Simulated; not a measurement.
# CdS (P6_3mc):K_Cd, thermodynamic levels from a 72-atom cell, part 2 of 2

Charge states of K_Cd in CdS (P6_3mc), set against the band edges. Model: a cell of 72 host atoms with 1 Cd taken out and 1 K put in.

Place-levels on r2SCAN runs: charge-transition levels and formation energies with image-charge correction and potential alignment at the atomic sites; PAW set soft_1.

So far. Step 3 (place-levels, r2SCAN): Under r2SCAN the gap is 1.63 eV, (+1/0) 0.00 (with band filling), (0/−1) 0.19 eV.

### Step 3. place-levels, r2SCAN (continued)

Limit set by the element alone; other compounds of these elements are not counted. Chemical potentials from the elements' reference states: S 0.00 eV, Cd -1.62 eV, K 0.00 eV. Formation energy by charge state (S-rich; gap 1.63 eV):

| charge | at valence top (eV) | at conduction bottom (eV) | correction included (eV) |
| --- | --- | --- | --- |
| +1 | -0.31 | 1.32 | -0.16 |
| 0 | -0.31 | -0.31 | 0.00 |
| −1 | -0.12 | -1.75 | 0.23 |

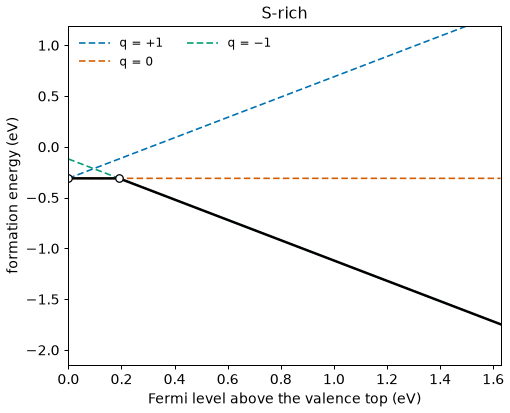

Formation energy against Fermi level; the thick line follows the lowest charge state and circles mark the transition levels.

The charge transition levels (eV, zero at the valence-band top of the host):

|  | conduction bottom | valence top |
| --- | --- | --- |
| K_Cd | 1.63 | 0.00 |

|  | level | energy (eV) |
| --- | --- | --- |
| K_Cd | (+1/0) | 0.00 |
| K_Cd | (0/−1) | 0.19 |

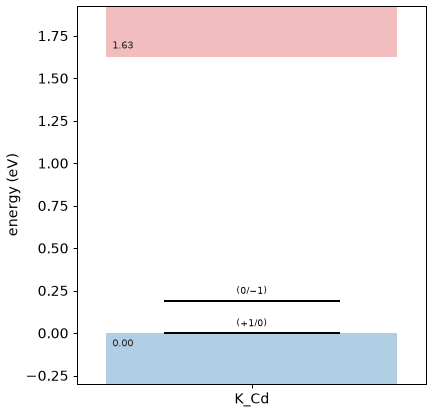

Charge transition levels. Shaded: valence and conduction bands.

### Step 4. place-levels, PBEsol

PBEsol on the same structure is run to see how far the result rests on the functional, though not on the errors that semilocal functionals share; the sampling changes too, to one point at (¼, ¼, ¼), so differences hold both changes.

File qm1.pbesol/input.yaml:

```yaml
crystal:
  checkpoint: "../qm1.relax.run"
  host: checkpoint
total_charge: -1
basis:
  ecutwfc: 420
  xc_grid: 2
hamiltonian:
  xc: pbesol
  pseudopotentials: { kind: paw, paw: { folder: soft_1 }, xc_functional: pbe }
kpoints:
  mp_grid: { grid: [1, 1, 1], shift: [0.25, 0.25, 0.25] }
scf:
  occupations: { method: fermi_dirac, width: 0.01 }
  max_iter: 60
output:
  forces: true
  eigenvalues: true
  charged_corrections:
    epsilon: [6.29, 6.29, 6.38]
    static_epsilon: [9.82, 9.82, 10.49]
    defect_position: [0.444444, 0.555556, 0.500053]
  eigenstates: { localisation: true }
  populations: true
  band_densities: [{ bands: [v1, v1] }, { bands: [c1, c1] }]
  write_density: true
  write_potential: true
  volumetric_format: npy
checkpoint:
  write: "../qm1.pbesol.run"
  compress: false
  write_wavefunctions: false
  write_every: 100000
```

Elapsed: 5.1 s, on 1 × NVIDIA H100 80GB HBM3 with 10 threads of AMD EPYC 7R13 (Zen 3), shared host; peak memory 1.8 GiB; 17 s of CPU time.

File levels.pbesol.yaml:

```yaml
host:
  run: host.pbesol.run
states: [qm1.pbesol.run, q0_M1.pbesol.run, qp1.pbesol.run, qp1_M2.pbesol.run]
geometry_from:
  qm1.pbesol.run: qm1.relax.run
  q0_M1.pbesol.run: q0_M1.relax.run
  qp1.pbesol.run: qp1.relax_smeared.run
  qp1_M2.pbesol.run: qp1_M2.relax.run
  host.pbesol.run: host.relax.run
chemical_potentials:
  Cd:
    energy: -8184.132561
    dataset: "<sha256 of the dataset>"
  K:
    energy: -1516.030681
    dataset: <sha256 of the dataset>
```

On the command line:

```sh
> dft place-levels levels.pbesol.yaml -- --threads 10 --pin off --max-ram 37683MiB
```

Numbers of over 12 decimals in the logs are rounded to 6 here.

Log:

```text
(+1/0) 0.011 eV beneath the valence edge (-0.243 eV without the band-filling correction), in the valence band
(0/-1) 0.149 eV above the valence edge, 0.887 eV under the conduction edge
formation energy of charge +1: +1.040 eV with the Fermi level at the valence edge
formation energy of charge 0: +1.028 eV with the Fermi level at the valence edge
formation energy of charge -1: +1.177 eV with the Fermi level at the valence edge
  edges by pbesol, gap 1.036 eV; the host is sampled to repeats of 18.42 Å
[... the lines on each state left out ...]
```

Elapsed: 0.22 s, on 10 threads.

Under PBEsol the gap is 1.04 eV, (+1/0) -0.01 (outside the gap) (with band filling), (0/−1) 0.15 eV; the stage before (r2SCAN, at other k-points) gave a gap of 1.63 eV and levels within 0.04 eV of these.

### Step 5. Cost and result

Levels between neighbouring charges, in eV above each run's own valence top:

|  | gap (eV) | (+1/0) | (0/−1) | GPU time a state at this stage (restarts are quicker than cold starts) |
| --- | --- | --- | --- | --- |
| r2SCAN, 2×2×2 shifted mesh | 1.63 | 0.00 | 0.19 | 24 s |
| PBEsol on r2SCAN structures, (¼, ¼, ¼) | 1.04 | -0.01 | 0.15 | 8 s |

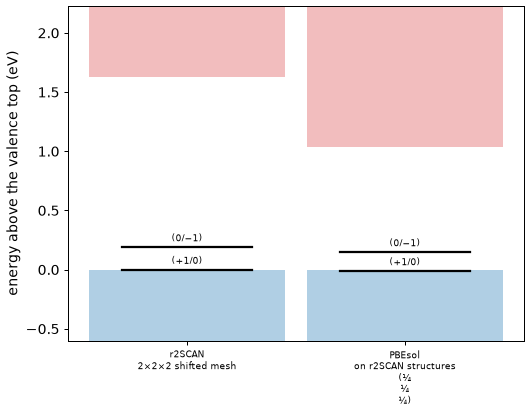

Levels between stable charges at each rung, each against its own band edges (shaded).

### Step 6. Summary of results

| Item | Value |
| --- | --- |
| gap of the host | 1.63 eV (r2SCAN) |
| level (plus 1/0) | 0.00 eV above the valence top (-0.16 eV above the valence top without the band-filling term) |
| level (0/minus 1) | 0.19 eV above the valence top |
| lowest of the charges placed, just above the valence top (0.02 eV) | 0 |
| lowest of the charges placed, just below the conduction bottom (0.02 eV) | −1 |
| lowest formation energy at mid-gap of the charges run, Cd-rich | 0.68 eV |
| lowest formation energy at mid-gap of the charges run, S-rich | -0.93 eV |

What this shows: Of the charges placed (−1, 0 and +1), the lowest changes at 0.19 eV (0/−1) above the valence top, in a gap of 1.63 eV. (0/−1) lies nearer to a band edge than the share of the finite-size correction in it (0.23 eV), and that correction holds for a localised charge alone. Charges below −1 were not placed, so these runs say nothing of levels that involve them. States placed: +1 at 2 μB and 0 μB; 0 at 1 μB; −1 at 0 μB. Other spin states or structures, where not listed, weren't placed. The program finds carriers beyond a band edge of the host and adds a band-filling term at charge +1 (-0.16 eV); steps to such a charge show no bound level, and a defect level inside a band would be read the same way. K is taken at its element; compounds, which aren't counted here, bound the chemical potentials and would shift these formation energies. The lowest formation energy (S-rich) is negative across the gap, so the defect would form by itself: these chemical potentials lie beyond what competing compounds allow, or the host is unstable against it. The program doubts the alignment of potentials for at least one state, a sign that the cell is small. Keep in mind: r2SCAN makes the gap too small and tends to spread out bound carriers; spin–orbit coupling, which can matter with heavy atoms, is left out; force components of up to 0.11 eV/Å remain in a run at the final settings.

[Logs are printed without paths, hosts, clocks, repeated set-up lines and the standing remarks that a program may print on its own settings, such as how far it seeks lower states.]

[Hosts, paths, dates, database ids (printed as entryN), source tags and the programs' standing remarks are cut or masked in the printed files.]

[Where a table of states has a column of steps, it counts the stored structures, which are thinned; the runs took as many ionic steps or more.]

[A defect's name tells the site on which it was built; relaxed atoms can leave that site.]

[For some hosts the program warned that the k-mesh of the response run may be too coarse for force constants and the static dielectric constant; such warnings are not shown here.]
